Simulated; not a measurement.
# LiBr: the best doping with electrons

LiBr (space group Fm3̄m, No. 225), a = 5.501 Å, at 600 K. Bands from Quantum ESPRESSO (LDA, 18 × 18 × 18 k-points) were interpolated to a fine mesh. Transport follows from them with one relaxation time τ for all states and with bands that stay as they are when carriers are added.

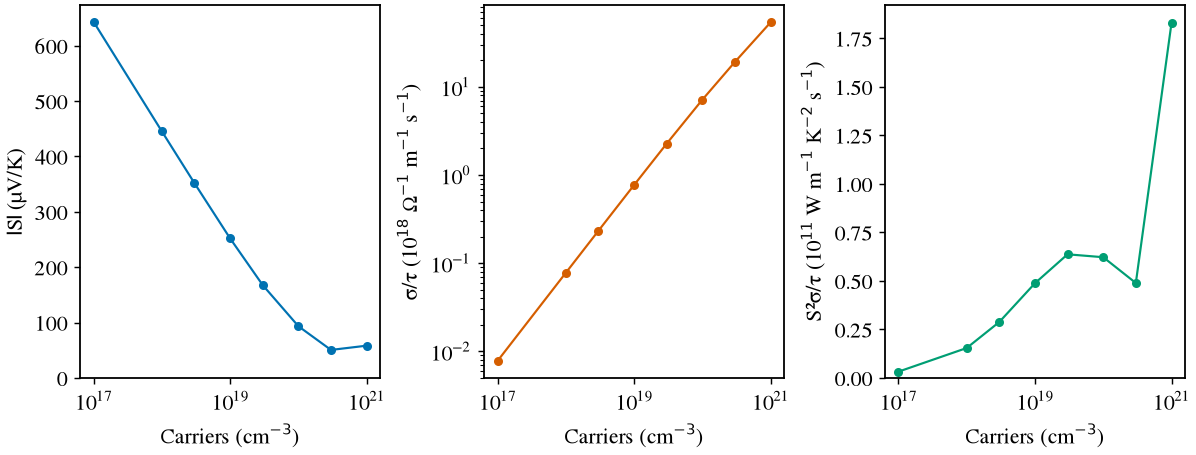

Here S²σ/τ still rises at 10²¹ cm⁻³, the heaviest doping shown, where |S| is 58 µV/K. To turn this into a power factor one needs τ, which these bands don't give: with τ = 10 fs it would be 18 µW cm⁻¹ K⁻². A crystal with so wide a gap can hardly be doped like this; the curves show what its bands alone would give. Spin–orbit coupling is left out.

Unless a measurement is named, the values are calculated.

Wall times in the study that this comes from, which may hold more runs than are used here (LDA, LiBr, 2 atoms), on shared hosts:

| program | run | k-mesh | cutoff | dense mesh | hardware | runs | wall time |
| --- | --- | --- | --- | --- | --- | --- | --- |
| Quantum ESPRESSO's pw.x | SCF | 6×6×6 | 74 Ry | – | 4 MPI ranks of Intel Xeon Platinum 8259CL at 2.50GHz (Skylake/Cascade Lake) | 7 | 2.6 to 4.4 s each |
| Quantum ESPRESSO's pw.x | SCF | 8×8×8 | 74 Ry | – | 4 MPI ranks of Intel Xeon Platinum 8259CL at 2.50GHz (Skylake/Cascade Lake) | 1 | 5 s |
| Quantum ESPRESSO's pw.x | states at fixed density | 20×20×20 | 74 Ry | 20×20×20 | 4 MPI ranks of Intel Xeon Platinum 8259CL at 2.50GHz (Skylake/Cascade Lake) | 1 | 35 s |
| Quantum ESPRESSO's pw.x | bands at fixed density | – | 74 Ry | – | 4 MPI ranks of Intel Xeon Platinum 8259CL at 2.50GHz (Skylake/Cascade Lake) | 9 | 1.9 to 26 s each |
| Quantum ESPRESSO's ph.x | phonons by linear response | 8×8×8 | 74 Ry | – | 4 MPI ranks of Intel Xeon Platinum 8259CL at 2.50GHz (Skylake/Cascade Lake) | 1 | 61 s |
| Quantum ESPRESSO's dynmat.x | zone-centre modes, IR and Raman | 8×8×8 | 74 Ry | – | 1 thread of Intel Xeon Platinum 8259CL at 2.50GHz (Skylake/Cascade Lake) | 2 | 0.6 s each |
| Quantum ESPRESSO's pw.x | SCF | 8×8×8 | 45 Ry | – | 4 MPI ranks of Intel Xeon Platinum 8259CL at 2.50GHz (Skylake/Cascade Lake) | 1 | 3.5 s |
| Quantum ESPRESSO's pw.x | states at fixed density | 18×18×18 | 45 Ry | 18×18×18 | 4 MPI ranks of Intel Xeon Platinum 8259CL at 2.50GHz (Skylake/Cascade Lake) | 1 | 9.7 s |
| Quantum ESPRESSO's pw.x | bands at fixed density | – | 45 Ry | – | 4 MPI ranks of Intel Xeon Platinum 8259CL at 2.50GHz (Skylake/Cascade Lake) | 3 | 2.6 to 9.4 s each |

Each time is that of one step. Some steps read the files of earlier runs, which need not all be listed here.

[This study's Quantum ESPRESSO runs used version 7.5.]
